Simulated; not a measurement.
# Meshes and cutoff for the phonons of Au (Fm-3m, 1 atom in the cell), part 2 of 3

Aim: how dense must the meshes and how high the cutoff be for the phonons of Au (Fm-3m, 1 atom in the cell)?

DFT PBE, scalar-relativistic, plane waves, PAW.

So far, highest frequency on the path or at a solved wavevector (cm⁻¹): step 3 (response at finite wavevector) 137; step 4 (q mesh 2×2×2) 137. The relaxed cell has a = 4.158 Å (conventional setting).

The database entry behind the starting cell differs from later determinations by our own check (0.1 to 0.3 % short, probably kX units), so it need not match the best structure at ambient conditions.

## (8) Another k mesh, k-mesh 6×6×6, q mesh 2×2×2

The k mesh is changed to 6×6×6 on a small fixed q mesh, to find the coarsest that serves.

input.yaml

```yaml
crystal:
  lattice:
    - [0.0, 2.0790566513, 2.0790566513]
    - [2.0790566513, 0.0, 2.0790566513]
    - [2.0790566513, 2.0790566513, 0.0]
  atoms:
    - { symbol: Au, position: [0.0, 0.0, 0.0] }
kpoints:
  mp_grid: { grid: [6, 6, 6] }
hamiltonian:
  xc: pbe
scf:
  occupations: { method: methfessel_paxton, width: 0.2 }
output:
  eigenvalues: true
phonons:
  method: dfpt
  qmesh: [2, 2, 2]
  temperatures: { t_max: 1000, t_step: 50 }
  qpath:
    path:
      - [[0.0, 0.0, 0.0], [0.5, 0.0, 0.5], [0.625, 0.25, 0.625]]
      - [[0.375, 0.375, 0.75], [0.0, 0.0, 0.0], [0.5, 0.5, 0.5], [0.5, 0.25, 0.75], [0.5, 0.0, 0.5]]
    npoints: 10
```

Command:

```console
$ dft run input.yaml --threads 4 --pin off --max-ram 7168MiB --backend cpu --events-out ev --progress --plain --runs-dir out
```

Numbers of over 12 decimals in the logs are rounded to 6 here.

Output:

```text
[...]
Crystal: 1 atoms, lattice volume = 17.973 Å³
Basis set: ecut = 420 eV, 339 PW (Γ), exchange–correlation on 40×40×40 points (8 copies of the dense FFT grid, shifted against one another)
Bands: 14, of which v1, the nominal top of the filled ones, is band 10 counted from 1 (9 counted from 0)
Symmetry: 48 space group operations
k-points: 16 of 216
[...]
SCF iter   1: F=—  HF=-13149.262422 eV  |F-HF|=—  |Δ(HF+E_count)|=         —  Δρ=1.55e-3  dr2=6.07e-5  ethr=1.77e-3  ⟨swp⟩=4.0  Hψ=1065  notcnv=0
[...]
SCF iter   6: F=-13149.262908 eV  HF=-13149.262908 eV  |F-HF|=7.28e-12  |Δ(HF+E_count)|=  4.84e-10  S|Δr|=    0.00e0  Δρ=3.75e-7  dr2=4.96e-12  ethr=1.00e-12  ⟨swp⟩=4.8  Hψ=1019  notcnv=0
SCF 1 converged in 6 iterations: F = -13149.262908 eV  dr2 = 4.96e-12
[...]
SCF converged after 6 iterations
[...]
Free energy (F): -13149.262908 eV
[...]
Internal energy: -13149.259616 eV  (E = F + TS)
E sigma→0 (E₀):  -13149.262085 eV
Entropy (-TS):   -0.003292 eV (-3.292 meV/atom)
Fermi energy:    19.096229 eV
[...]
--- Band table (eV; the first three rows and the last of 16) ---
  k-point 0: bands = [... 6 lower, 14.7953, 14.7953, 16.1799, 16.1799, 33.7414, 37.4382, 37.4382, 37.4382]
  k-point 1: bands = [... 6 lower, 15.0211, 15.0211, 16.1356, 16.1356, 33.0892, 34.7534, 38.2829, 38.2829]
  k-point 2: bands = [... 6 lower, 14.9372, 15.5192, 16.7434, 16.7434, 26.7770, 34.0141, 37.4721, 37.4721]
  k-point 15: bands = [... 6 lower, 15.4775, 16.4395, 17.5726, 23.3063, 23.8593, 27.2023, 28.4387, 39.6001]
[...]
ASR residual: 2.318e-4 → 0.000e0 eV/Å²; symmetrization residual: 1.000e-11 eV/Å²
  ASR residual per site (eV/Å²): 2.32e-4
  Γ frequencies (cm⁻¹): 0.00 0.00 0.00
--- Phonons (arbitrary-q DFPT): 3 irreducible q on the 2×2×2 mesh ---
[...]
interpolated dispersion: 62 rows × 3 modes
[...]
```

Elapsed: 1.8 s, on 4 threads of Arm Neoverse V1, shared host; peak memory 0.35 GiB.

The run finished; it serves as a test, and its numbers are not taken as the result.

## (9) Another k mesh, k-mesh 10×10×10, q mesh 2×2×2

The k mesh is changed to 10×10×10 on a small fixed q mesh, to find the coarsest that serves.

Edit input.yaml of step 8 so:

```diff
@@ -8,3 +8,3 @@
 kpoints:
-  mp_grid: { grid: [6, 6, 6] }
+  mp_grid: { grid: [10, 10, 10] }
 hamiltonian:
```

Output:

```text
[...]
Crystal: 1 atoms, lattice volume = 17.973 Å³
Basis set: ecut = 420 eV, 339 PW (Γ), exchange–correlation on 40×40×40 points (8 copies of the dense FFT grid, shifted against one another)
Bands: 14, of which v1, the nominal top of the filled ones, is band 10 counted from 1 (9 counted from 0)
Symmetry: 48 space group operations
k-points: 47 of 1000
[...]
SCF iter   1: F=—  HF=-13149.307978 eV  |F-HF|=—  |Δ(HF+E_count)|=         —  Δρ=1.53e-3  dr2=1.09e-4  ethr=1.77e-3  ⟨swp⟩=4.0  Hψ=3127  notcnv=0
[...]
SCF iter   6: F=-13149.308442 eV  HF=-13149.308442 eV  |F-HF|=5.46e-12  |Δ(HF+E_count)|=  6.73e-11  S|Δr|=    0.00e0  Δρ=3.37e-7  dr2=3.73e-12  ethr=1.00e-12  ⟨swp⟩=6.3  Hψ=2893  notcnv=0
SCF 1 converged in 6 iterations: F = -13149.308442 eV  dr2 = 3.73e-12
[...]
SCF converged after 6 iterations
[...]
Free energy (F): -13149.308442 eV
[...]
Internal energy: -13149.308853 eV  (E = F + TS)
E sigma→0 (E₀):  -13149.308545 eV
Entropy (-TS):   0.000411 eV (0.411 meV/atom)
Fermi energy:    19.172865 eV
[...]
--- Band table (eV; the first three rows and the last of 47) ---
  k-point 0: bands = [... 6 lower, 14.8013, 14.8013, 16.1860, 16.1860, 33.7415, 37.4384, 37.4384, 37.4384]
  k-point 1: bands = [... 6 lower, 14.9054, 14.9054, 16.1456, 16.1456, 34.0403, 35.5806, 37.7861, 37.7861]
  k-point 2: bands = [... 6 lower, 15.0637, 15.0637, 16.1877, 16.1877, 31.9261, 34.8189, 38.5001, 38.5001]
  k-point 46: bands = [... 6 lower, 15.0134, 16.2204, 17.5801, 23.7356, 24.1243, 26.5001, 28.3602, 40.2092]
[...]
ASR residual: 1.685e-4 → 0.000e0 eV/Å²; symmetrization residual: 2.469e-12 eV/Å²
  ASR residual per site (eV/Å²): 1.68e-4
  Γ frequencies (cm⁻¹): 0.00 0.00 0.00
--- Phonons (arbitrary-q DFPT): 3 irreducible q on the 2×2×2 mesh ---
[...]
interpolated dispersion: 62 rows × 3 modes
[...]
```

It took 4.7 s on 4 threads; peak memory 0.44 GiB; 17 s of CPU time.

The run finished; it serves as a test, and its numbers are not taken as the result.

## (10) Another k mesh, k-mesh 16×16×16, q mesh 2×2×2

The k mesh is changed to 16×16×16 on a small fixed q mesh, to find the coarsest that serves.

Edit input.yaml of step 9 so:

```diff
@@ -8,3 +8,3 @@
 kpoints:
-  mp_grid: { grid: [10, 10, 10] }
+  mp_grid: { grid: [16, 16, 16] }
 hamiltonian:
```

Output:

```text
[...]
Crystal: 1 atoms, lattice volume = 17.973 Å³
Basis set: ecut = 420 eV, 339 PW (Γ), exchange–correlation on 40×40×40 points (8 copies of the dense FFT grid, shifted against one another)
Bands: 14, of which v1, the nominal top of the filled ones, is band 10 counted from 1 (9 counted from 0)
Symmetry: 48 space group operations
k-points: 145 of 4096
[...]
k-point 144: bands = [... 6 lower, 14.3791, 16.0540, 17.5717, 23.6577, 25.3396, 25.3396, 28.3109, 41.3055]
[...]
ASR residual: 1.161e-4 → 0.000e0 eV/Å²; symmetrization residual: 1.774e-12 eV/Å²
  ASR residual per site (eV/Å²): 1.16e-4
  Γ frequencies (cm⁻¹): 0.00 0.00 0.00
--- Phonons (arbitrary-q DFPT): 3 irreducible q on the 2×2×2 mesh ---
[...]
interpolated dispersion: 62 rows × 3 modes
[...]
[key lines of the parts left out:]
SCF converged after 7 iterations
Free energy (F): -13149.327675 eV
Fermi energy:    19.145163 eV
```

Elapsed: 15 s, on 4 threads; peak memory 0.84 GiB; 58 s of CPU time.

Frequencies (cm⁻¹) solved at each irreducible wavevector; negative means imaginary. Frequencies by wavevector, by row:

```
q in reciprocal lattice units  star  mode 1  mode 2  mode 3
                        0 0 0     1       0       0       0
                     0 0 -0.5     4    53.8    53.8   137.7
                  0 -0.5 -0.5     3    76.8    76.8     134
```

Against step 4 (now k-mesh 16×16×16), the highest frequency on the path or at a solved wavevector goes from 137 to 138 cm⁻¹. The highest frequency on the path or at a solved wavevector moves by under 1 % between these two settings.

## (11) Another k mesh, q mesh 2×2×2

The k mesh is changed to 20×20×20 on a small fixed q mesh, to find the coarsest that serves.

Edit input.yaml of step 10 so:

```diff
@@ -8,3 +8,3 @@
 kpoints:
-  mp_grid: { grid: [16, 16, 16] }
+  mp_grid: { grid: [20, 20, 20] }
 hamiltonian:
```

Output:

```text
[...]
Crystal: 1 atoms, lattice volume = 17.973 Å³
Basis set: ecut = 420 eV, 339 PW (Γ), exchange–correlation on 40×40×40 points (8 copies of the dense FFT grid, shifted against one another)
Bands: 14, of which v1, the nominal top of the filled ones, is band 10 counted from 1 (9 counted from 0)
Symmetry: 48 space group operations
k-points: 256 of 8000
[...]
k-point 255: bands = [... 6 lower, 14.3808, 16.0556, 17.5739, 23.6585, 25.3405, 25.3405, 28.3118, 41.3061]
[...]
ASR residual: 3.829e-5 → 0.000e0 eV/Å²; symmetrization residual: 1.516e-12 eV/Å²
  ASR residual per site (eV/Å²): 3.83e-5
  Γ frequencies (cm⁻¹): 0.00 0.00 0.00
--- Phonons (arbitrary-q DFPT): 3 irreducible q on the 2×2×2 mesh ---
[...]
interpolated dispersion: 62 rows × 3 modes
[...]
[key lines of the parts left out:]
SCF converged after 8 iterations
Free energy (F): -13149.328678 eV
Fermi energy:    19.172708 eV
```

Run time: 29 s. Hardware: 4 threads; peak memory 1.3 GiB.

## (12) Another k mesh, k-mesh 30×30×30, q mesh 2×2×2

The k mesh is changed to 30×30×30 on a small fixed q mesh, to find the coarsest that serves.

Edit input.yaml of step 11 so:

```diff
@@ -8,3 +8,3 @@
 kpoints:
-  mp_grid: { grid: [20, 20, 20] }
+  mp_grid: { grid: [30, 30, 30] }
 hamiltonian:
```

Output:

```text
[...]
Crystal: 1 atoms, lattice volume = 17.973 Å³
Basis set: ecut = 420 eV, 339 PW (Γ), exchange–correlation on 40×40×40 points (8 copies of the dense FFT grid, shifted against one another)
Bands: 14, of which v1, the nominal top of the filled ones, is band 10 counted from 1 (9 counted from 0)
Symmetry: 48 space group operations
k-points: 752 of 27000
[...]
k-point 751: bands = [... 6 lower, 14.5778, 16.0732, 17.5720, 23.6663, 24.9373, 25.7357, 28.3162, 40.9163]
[...]
ASR residual: 4.899e-5 → 0.000e0 eV/Å²; symmetrization residual: 2.425e-12 eV/Å²
  ASR residual per site (eV/Å²): 4.90e-5
  Γ frequencies (cm⁻¹): 0.00 0.00 0.00
--- Phonons (arbitrary-q DFPT): 3 irreducible q on the 2×2×2 mesh ---
[...]
interpolated dispersion: 62 rows × 3 modes
[...]
[key lines of the parts left out:]
SCF converged after 8 iterations
Free energy (F): -13149.328230 eV
Fermi energy:    19.242286 eV
```

It took 93 s on 4 threads; peak memory 3.7 GiB.

## (13) The series together

Times are for 4 threads of Arm Neoverse V1, shared host. The runs compared:

```
no.    k-mesh  lowest mode on the q mesh (acoustic modes at Γ apart) (cm⁻¹)  highest frequency on the path or at a solved wavevector (cm⁻¹)  time  memory (GiB)
  1  16×16×16                                                         53.77                                                           137.7  15 s          0.84
  2  20×20×20                                                         53.32                                                             137  29 s           1.3
  3  30×30×30                                                         53.19                                                           137.5  93 s           3.7
```

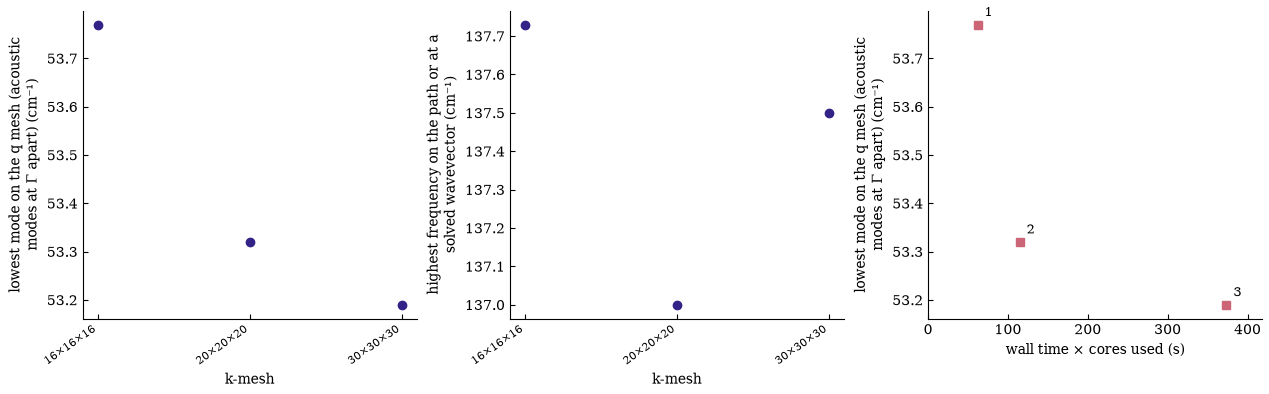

The series as plots; the last panel sets the first result against cost, with the runs numbered as in the table.

The runs together. Phonon density of states against wavenumber; read off at these points; values in 1/cm⁻¹/cell:

```
wavenumber (cm⁻¹)  16×16×16  20×20×20  30×30×30
             10.0    5.5e-4    5.6e-4    5.6e-4
             20.0   0.00249   0.00255   0.00258
             30.0   0.00605   0.00619   0.00625
             40.0    0.0123    0.0126    0.0127
             50.0    0.0253    0.0260    0.0262
             60.0    0.0440    0.0437    0.0435
             70.0    0.0471    0.0468    0.0465
             75.0    0.0486    0.0484    0.0480
             80.0    0.0232    0.0231    0.0232
             90.0    0.0226    0.0226    0.0226
            100.0    0.0205    0.0205    0.0204
            110.0    0.0116    0.0115    0.0114
            120.0    0.0484    0.0492    0.0494
            123.0    0.0554    0.0563    0.0564
            130.0    0.0235    0.0224    0.0225
```

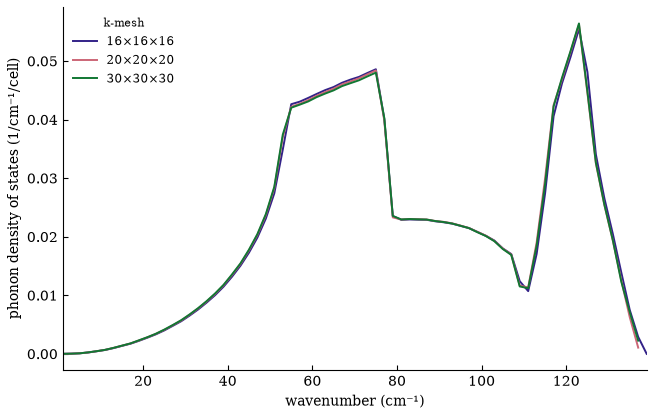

Phonon density of states, plotted against wavenumber.

The runs together, line C_V. Table of C_V by temperature; values in J/mol-atom/K:

| temperature (K) | 16×16×16 | 20×20×20 = 30×30×30 |
| --- | --- | --- |
| 0 | 0 | 0 |
| 50 | 15.7 | 15.8 |
| 100 | 21.9 | 21.9 |
| 150 | 23.5 | 23.5 |
| 200 | 24.1 | 24.1 |
| 250 | 24.4 | 24.4 |
| 300 | 24.6 | 24.6 |
| 350 | 24.7 | 24.7 |
| 400 | 24.7 | 24.7 |
| 450 | 24.8 | 24.8 |
| 500 | 24.8 | 24.8 |
| 550 | 24.8 | 24.8 |
| 600 | 24.8 | 24.8 |
| 650 | 24.9 | 24.9 |
| 700 | 24.9 | 24.9 |
| 750 | 24.9 | 24.9 |
| 800 | 24.9 | 24.9 |
| 850 | 24.9 | 24.9 |
| 900 | 24.9 | 24.9 |
| 950 | 24.9 | 24.9 |
| 1000 | 24.9 | 24.9 |

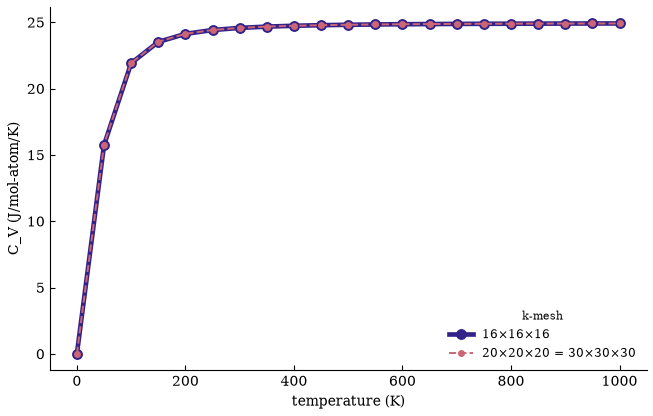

C_V, plotted against temperature.

## (14) Another cutoff, cutoff 170 eV, q mesh 2×2×2

The cutoff is set to 170 eV on a small fixed q mesh.

Edit input.yaml of step 12 so:

```diff
@@ -8,3 +8,3 @@
 kpoints:
-  mp_grid: { grid: [30, 30, 30] }
+  mp_grid: { grid: [20, 20, 20] }
 hamiltonian:
@@ -24 +24,3 @@
     npoints: 10
+basis:
+  ecutwfc: 170
```

Output:

```text
Warning: basis.ecutwfc = 170 eV is below the records' recommended 420 eV, and the density's cutoff is lower with it unless basis.ecutrho_ratio is high enough to keep the records' density cutoff: compare with a run at a higher cutoff
[...]
Crystal: 1 atoms, lattice volume = 17.973 Å³
Basis set: ecut = 170 eV, 89 PW (Γ), exchange–correlation on 30×30×30 points (8 copies of the dense FFT grid, shifted against one another)
Bands: 14, of which v1, the nominal top of the filled ones, is band 10 counted from 1 (9 counted from 0)
Symmetry: 48 space group operations
k-points: 256 of 8000
[...]
SCF iter   1: F=—  HF=-13126.329612 eV  |F-HF|=—  |Δ(HF+E_count)|=         —  Δρ=2.75e-1  dr2=8.58e0  ethr=1.77e-3  ⟨swp⟩=4.5  Hψ=16155  notcnv=0
[...]
SCF iter   8: F=-13122.232080 eV  HF=-13122.232080 eV  |F-HF|=0.00e0  |Δ(HF+E_count)|=  1.91e-10  S|Δr|=    0.00e0  Δρ=5.26e-8  dr2=5.06e-13  ethr=1.00e-12  ⟨swp⟩=6.3  Hψ=14478  notcnv=0
SCF 1 converged in 8 iterations: F = -13122.232080 eV  dr2 = 5.06e-13
[...]
SCF converged after 8 iterations
[...]
Free energy (F): -13122.232080 eV
[...]
Internal energy: -13122.232334 eV  (E = F + TS)
E sigma→0 (E₀):  -13122.232143 eV
Entropy (-TS):   0.000254 eV (0.254 meV/atom)
Fermi energy:    19.244710 eV
[...]
--- Band table (eV; the first three rows and the last of 256) ---
  k-point 0: bands = [... 6 lower, 14.7480, 14.7480, 16.9189, 16.9189, 34.4003, 38.5741, 38.5741, 38.5741]
  k-point 1: bands = [... 6 lower, 14.4846, 15.0852, 16.3239, 16.3239, 34.5341, 37.7125, 38.5909, 38.5909]
  k-point 2: bands = [... 6 lower, 14.9286, 15.0460, 16.2936, 16.2936, 34.7704, 36.3823, 38.8838, 38.8838]
  k-point 255: bands = [... 6 lower, 13.8543, 15.7081, 16.0553, 23.5976, 25.6095, 25.6095, 28.3080, 41.9639]
[...]
ASR residual: 1.381e-5 → 0.000e0 eV/Å²; symmetrization residual: 8.290e-14 eV/Å²
  ASR residual per site (eV/Å²): 1.38e-5
  Γ frequencies (cm⁻¹): 0.00 0.00 0.00
--- Phonons (arbitrary-q DFPT): 3 irreducible q on the 2×2×2 mesh ---
[...]
interpolated dispersion: 62 rows × 3 modes
[...]
zero-point energy: -0.000000 eV/cell   skipped modes (ω ≤ 0): 1533, of them read as no rigid motion or as one in doubt: 1530 (3.000e0 modes/cell left out, lowest -176.63 cm⁻¹)   left out of the sums: 1.00e0 of the cell's modes: C_V's classical limit lies that fraction below 3 k_B per atom; for a crystal, a wire or a layer, F and S can be off by more, and a phonons.interpolated_qmesh denser along its periods is the remedy for the sampling
```

Run time: 16 s. Hardware: 4 threads; peak memory 1 GiB.

The run finished; it serves as a test, and its numbers are not taken as the result.

## (15) Another cutoff, cutoff 230 eV, q mesh 2×2×2

The cutoff is set to 230 eV on a small fixed q mesh.

Edit input.yaml of step 14 so:

```diff
@@ -25,2 +25,2 @@
 basis:
-  ecutwfc: 170
+  ecutwfc: 230
```

Output:

```text
[...]
Crystal: 1 atoms, lattice volume = 17.973 Å³
Basis set: ecut = 230 eV, 137 PW (Γ), exchange–correlation on 30×30×30 points (8 copies of the dense FFT grid, shifted against one another)
Bands: 14, of which v1, the nominal top of the filled ones, is band 10 counted from 1 (9 counted from 0)
Symmetry: 48 space group operations
k-points: 256 of 8000
[...]
SCF iter   1: F=—  HF=-13146.591229 eV  |F-HF|=—  |Δ(HF+E_count)|=         —  Δρ=6.08e-2  dr2=3.14e-1  ethr=1.77e-3  ⟨swp⟩=4.2  Hψ=16357  notcnv=0
[...]
SCF iter   8: F=-13146.463379 eV  HF=-13146.463379 eV  |F-HF|=1.09e-11  |Δ(HF+E_count)|=  7.28e-12  S|Δr|=    0.00e0  Δρ=1.77e-8  dr2=1.69e-14  ethr=1.00e-12  ⟨swp⟩=6.6  Hψ=15175  notcnv=0
SCF 1 converged in 8 iterations: F = -13146.463379 eV  dr2 = 1.69e-14
[...]
SCF converged after 8 iterations
[...]
Free energy (F): -13146.463379 eV
[...]
Internal energy: -13146.463979 eV  (E = F + TS)
E sigma→0 (E₀):  -13146.463529 eV
Entropy (-TS):   0.000599 eV (0.599 meV/atom)
Fermi energy:    19.214317 eV
[...]
--- Band table (eV; the first three rows and the last of 256) ---
  k-point 0: bands = [... 6 lower, 14.7116, 14.7116, 16.2912, 16.2912, 33.8246, 37.6876, 37.6876, 37.6876]
  k-point 1: bands = [... 6 lower, 14.7384, 14.7384, 16.2107, 16.2107, 33.9133, 37.0451, 37.7617, 37.7617]
  k-point 2: bands = [... 6 lower, 14.7153, 14.7153, 15.9772, 15.9772, 34.1085, 35.6777, 37.9738, 37.9738]
  k-point 255: bands = [... 6 lower, 14.2775, 15.9081, 17.5477, 23.7504, 25.5647, 25.5647, 28.4649, 41.4734]
[...]
ASR residual: 1.384e-5 → 0.000e0 eV/Å²; symmetrization residual: 5.305e-13 eV/Å²
  ASR residual per site (eV/Å²): 1.38e-5
  Γ frequencies (cm⁻¹): 0.00 0.00 0.00
--- Phonons (arbitrary-q DFPT): 3 irreducible q on the 2×2×2 mesh ---
[...]
interpolated dispersion: 62 rows × 3 modes
[...]
```

It took 15 s on 4 threads; peak memory 0.96 GiB.

The run finished; it serves as a test, and its numbers are not taken as the result.

[end of part 2 of 3]

[Logs are printed without paths, hosts, clocks, repeated set-up lines and the standing remarks that a program may print on its own settings, such as how far it seeks lower states.]

[Hosts, paths, dates, database ids (printed as entryN), source tags and the programs' standing remarks are cut or masked in the printed files.]
